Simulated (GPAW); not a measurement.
# Cost against accuracy in the optics of CaSe, part 2 of 2

How far do the settings move the optical read-outs of CaSe? The cell comes from an older database entry, whose edges can differ from later determinations, mostly by under a per cent.

GPAW 26.7.0; DFT, LDA, plane-wave PAW (GPAW data sets), scalar-relativistic, RPA, optical limit.

So far, electronic dielectric constant ε∞, mean over x, y and z (by symmetry where fewer were run): step 4 (dielectric function, RPA) 5.43.

The database entry behind the starting cell differs from later determinations by our own check (0.1 to 0.3 % short, probably kX units), so it need not match the best structure at ambient conditions.

### Step 8. Local-field cutoff, 130 eV

Local fields come from the short-wavelength part of the response; the cutoff sets how many plane waves describe it.

This step: DFT, LDA, plane-wave PAW (GPAW data sets), scalar-relativistic, RPA, optical limit (GPAW 26.7.0).

Input file df.py:

```python
from gpaw.response.df import DielectricFunction

df = DielectricFunction('full.gpw', frequencies={'type': 'nonlinear', 'domega0': 0.03, 'omega2': 8},
                        ecut=130,
                        eta=0.1,
                        nbands=35,
                        txt='df.txt')
for direction in ['x']:
    df.get_dielectric_function(xc='RPA', direction=direction, filename=f'df_{direction}.csv')
```

On the command line:

```bash
> OMP_NUM_THREADS=1 python df.py
```

The log of the run:

```text
Using integrator: PointIntegrator
NonLinearFrequencyDescriptor(from 0.000 to 72.254 eV, 509 points)
Nonperiodic BCs:  [False False False]
Using integrator: PointIntegrator
NonLinearFrequencyDescriptor(from 0.000 to 72.254 eV, 509 points)
Nonperiodic BCs:  [False False False]

Calculating chi0 body with:
    Ground state adapter containing:
    Number of spins: 1
    Number of kpoints: 4096
    Number of irreducible kpoints: 145
    Number of completely occupied states: 8
    Number of partially occupied states: 8

    Linear response parametrization:
    q_c: [0.0, 0.0, 0.0]
[...]
Calculating chi0 optical extensions with:
    Ground state adapter containing:
    Number of spins: 1
    Number of kpoints: 4096
    Number of irreducible kpoints: 145
    Number of completely occupied states: 8
    Number of partially occupied states: 8

    Linear response parametrization:
    Number of frequency points: 509
    Planewave cutoff: 130.0
    Number of bands: 35
    Number of planewaves: 169
    Broadening (eta): 0.1
Integrating chi0 head and wings.

Symmetries of q_c:
    Direct symmetries (Uq -> q): 48
    Indirect symmetries (TUq -> q): 0
In total 48 allowed symmetries.

145 groups of equivalent kpoints. 96.4599609375% reduction.

Integral kind: spectral function wings
```

Elapsed: 33 s, on 1 thread of Arm Neoverse V1, shared host; peak memory 0.86 GiB.

Numbers from this step:

```
electronic dielectric constant ε∞, mean over x, y and z (by symmetry where fewer were run) : 5.401
main peak of Im epsilon, first axis                                                        : 5.498 eV
centre of weight of the strongest loss peak in the window                                  : 15.13 eV
```

The Im ε has structure finer than the step of the table below, so its rows give means over 1 eV, whole bins alone (the curve runs from 0 to 26.3 eV). Peaks (eV: height): base run 4.5: 6.81, 4.9: 6.83, 5.5: 7.20, 6.9: 6.36, 11.5: 2.28; local-field cutoff, 130 eV 4.5: 6.78, 4.9: 6.79, 5.5: 7.12, 6.9: 6.26, 11.5: 2.27.

The runs together. Table of Im ε by photon energy; means over each step:

| photon energy (eV) | base run | local-field cutoff, 130 eV |
| --- | --- | --- |
| 1 | 0.0400 | 0.0398 |
| 2 | 0.137 | 0.137 |
| 3 | 2.04 | 2.04 |
| 4 | 5.61 | 5.60 |
| 5 | 6.34 | 6.30 |
| 6 | 6.22 | 6.15 |
| 7 | 5.80 | 5.73 |
| 8 | 3.70 | 3.70 |
| 9 | 1.95 | 1.97 |
| 10 | 1.56 | 1.56 |
| 11 | 1.79 | 1.78 |
| 12 | 1.51 | 1.52 |
| 13 | 0.823 | 0.823 |
| 14 | 0.613 | 0.611 |
| 15 | 0.529 | 0.529 |
| 16 | 0.464 | 0.463 |
| 17 | 0.556 | 0.554 |
| 18 | 0.480 | 0.480 |
| 19 | 0.398 | 0.399 |
| 20 | 0.295 | 0.295 |
| 21 | 0.291 | 0.292 |
| 22 | 0.284 | 0.284 |
| 23 | 0.228 | 0.228 |
| 24 | 0.279 | 0.280 |
| 25 | 0.372 | 0.373 |

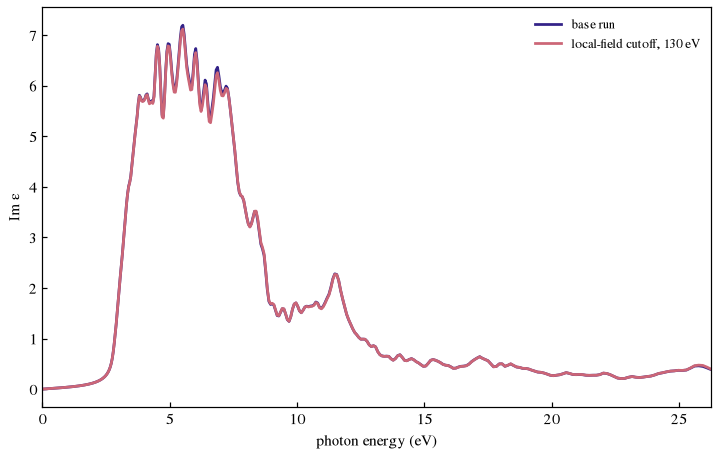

Im ε against photon energy.

ε∞ goes from 5.43 to 5.40, the main peak stays at 5.50 eV and the centre of weight of the strongest loss peak stays at 15.1 eV, at about the same cost with the bands' step included (this step alone took 33 s, against 25 s).

### Step 9. Scissors of 1.5 eV

The gap is opened by hand; the transitions move up and the static response falls.

Changes to df.py since step 8:

```diff
@@ -3,5 +3,6 @@
 df = DielectricFunction('full.gpw', frequencies={'type': 'nonlinear', 'domega0': 0.03, 'omega2': 8},
-                        ecut=130,
+                        ecut=80,
                         eta=0.1,
                         nbands=35,
+                        eshift=1.5,
                         txt='df.txt')
```

On the command line:

```bash
> OMP_NUM_THREADS=1 python df.py
```

The log of the run:

```text
Using integrator: PointIntegrator
NonLinearFrequencyDescriptor(from 0.000 to 72.254 eV, 509 points)
Nonperiodic BCs:  [False False False]
Using integrator: PointIntegrator
NonLinearFrequencyDescriptor(from 0.000 to 72.254 eV, 509 points)
Nonperiodic BCs:  [False False False]

Calculating chi0 body with:
    Ground state adapter containing:
    Number of spins: 1
    Number of kpoints: 4096
    Number of irreducible kpoints: 145
    Number of completely occupied states: 8
    Number of partially occupied states: 8

    Linear response parametrization:
    q_c: [0.0, 0.0, 0.0]
[...]
Calculating chi0 optical extensions with:
    Ground state adapter containing:
    Number of spins: 1
    Number of kpoints: 4096
    Number of irreducible kpoints: 145
    Number of completely occupied states: 8
    Number of partially occupied states: 8

    Linear response parametrization:
    Number of frequency points: 509
    Planewave cutoff: 80.0
    Number of bands: 35
    Number of planewaves: 65
    Broadening (eta): 0.1
Integrating chi0 head and wings.

Symmetries of q_c:
    Direct symmetries (Uq -> q): 48
    Indirect symmetries (TUq -> q): 0
In total 48 allowed symmetries.

145 groups of equivalent kpoints. 96.4599609375% reduction.

Integral kind: spectral function wings
```

Wall time 24 s (1 thread); peak memory 0.31 GiB.

Read-outs, printed or worked out from the files:

- electronic dielectric constant ε∞, mean over x, y and z (by symmetry where fewer were run): 4.538
- main peak of Im epsilon, first axis: 6.996 eV
- centre of weight of the strongest loss peak in the window: 17.12 eV

The Im ε has structure finer than the step of the table below, so its rows give means over 1 eV, whole bins alone (the curve runs from 0 to 26.3 eV). Peaks (eV: height): base run 4.5: 6.81, 4.9: 6.83, 5.5: 7.20, 6.9: 6.36, 11.5: 2.28; scissors of 1.5 eV 6.0: 6.88, 6.4: 6.90, 7.0: 7.28, 8.4: 6.40, 13.0: 2.33.

The runs together. The Im ε by photon energy; means over each step:

```csv
photon energy (eV),base run,scissors of 1.5 eV
1,0.0400,0.0156
2,0.137,0.0378
3,2.04,0.0855
4,5.61,0.510
5,6.34,4.35
6,6.22,6.12
7,5.80,6.50
8,3.70,6.00
9,1.95,4.94
10,1.56,2.90
11,1.79,1.57
12,1.51,1.66
13,0.823,1.94
14,0.613,1.07
15,0.529,0.690
16,0.464,0.578
17,0.556,0.532
18,0.480,0.484
19,0.398,0.561
20,0.295,0.468
21,0.291,0.351
22,0.284,0.304
23,0.228,0.293
24,0.279,0.264
25,0.372,0.253
```

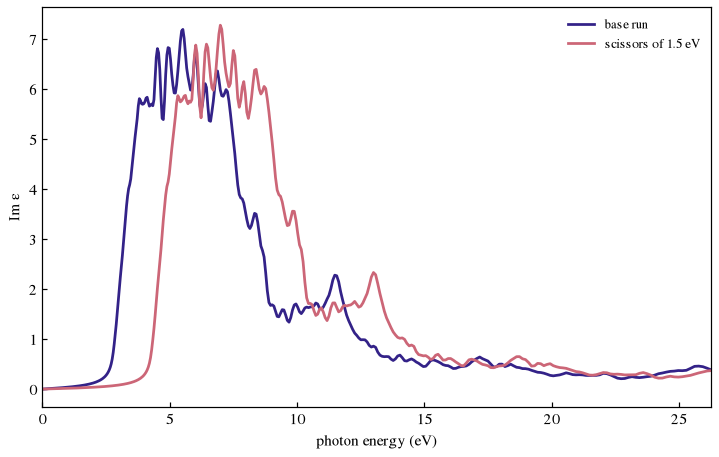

Im ε, plotted against photon energy.

ε∞ goes from 5.43 to 4.54, the main peak goes from 5.50 to 7.00 eV and the centre of weight of the strongest loss peak goes from 15.1 to 17.1 eV, at about the same cost with the bands' step included (this step alone took 24 s, against 25 s).

### Step 10. Runs side by side

Missteps, static runs and runs along another axis are left out of this table.

Times include the step that made the bands; memory is that of the last step alone.

Times are for 1 thread of Arm Neoverse V1, shared host. The series side by side:

```
no.                         run  electronic dielectric constant ε∞, mean over x, y and z (by symmetry where fewer were run)  main peak of Im epsilon, first axis (eV)     time  memory (GiB)
  1    dielectric function, RPA                                                                                       5.425                                     5.498  3.4 min          0.31
  2                 fewer bands                                                                                       5.375                                     5.502  3.2 min           0.3
  3             tetrahedron sum                                                                                       5.405                                     5.507  3.4 min          0.32
  4  local-field cutoff, 130 eV                                                                                       5.401                                     5.498  3.5 min          0.86
  5          scissors of 1.5 eV                                                                                       4.538                                     6.996  3.4 min          0.31
```

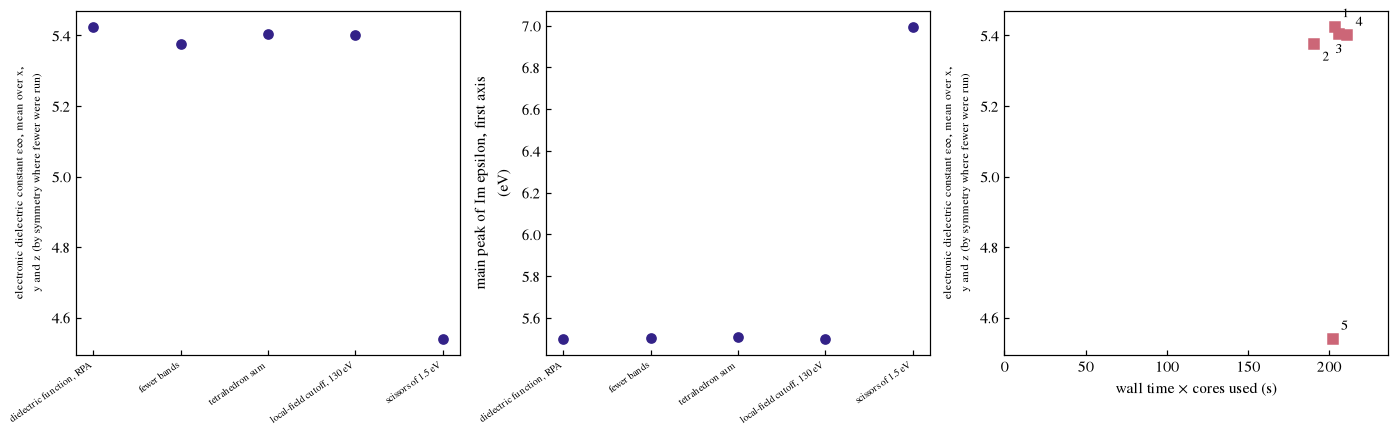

The series as plots; the last panel sets the first result against cost, with the runs numbered as in the table.

### Step 11. Summary of results

```yaml
electronic_dielectric_constant_eps_infinity_mean_over_x_y_and_z_by_symmetry_where_fewer_were_run_rpa: 5.43
main_peak_of_im_epsilon_first_axis: 5.50 eV
centre_of_weight_of_the_strongest_loss_peak_in_the_window_first_axis: 15.1 eV
```

**Reading.** ε∞, missteps apart, moves most in “scissors of 1.5 eV” (-16 %). It changes by under 1 % in “fewer bands”, “local-field cutoff, 130 eV” and “tetrahedron sum”. On the mesh the gap is 1.89 eV and the least direct gap 2.84 eV, so on this mesh the band edges lie at different points. Across the runs of step 10 the electronic dielectric constant ε∞, mean over x, y and z (by symmetry where fewer were run) runs from 4.54 (scissors of 1.5 eV) to 5.43 (dielectric function, RPA). Excitons and phonon-assisted transitions are missing; LDA gaps are as a rule too small, which pulls the onset down and ε∞ up. The sum runs over mesh points, so small or evenly spaced maxima can still be ripples of the mesh. The curves end at 26 eV, about where the summed bands run out.

[Machine, clock and banner lines and Python warnings are left out of the logs.]

[Logs are printed without paths, hosts, clocks, repeated set-up lines and the standing remarks that a program may print on its own settings, such as how far it seeks lower states.]

[Hosts, paths, dates, database ids (printed as entryN), source tags and the programs' standing remarks are cut or masked in the printed files.]
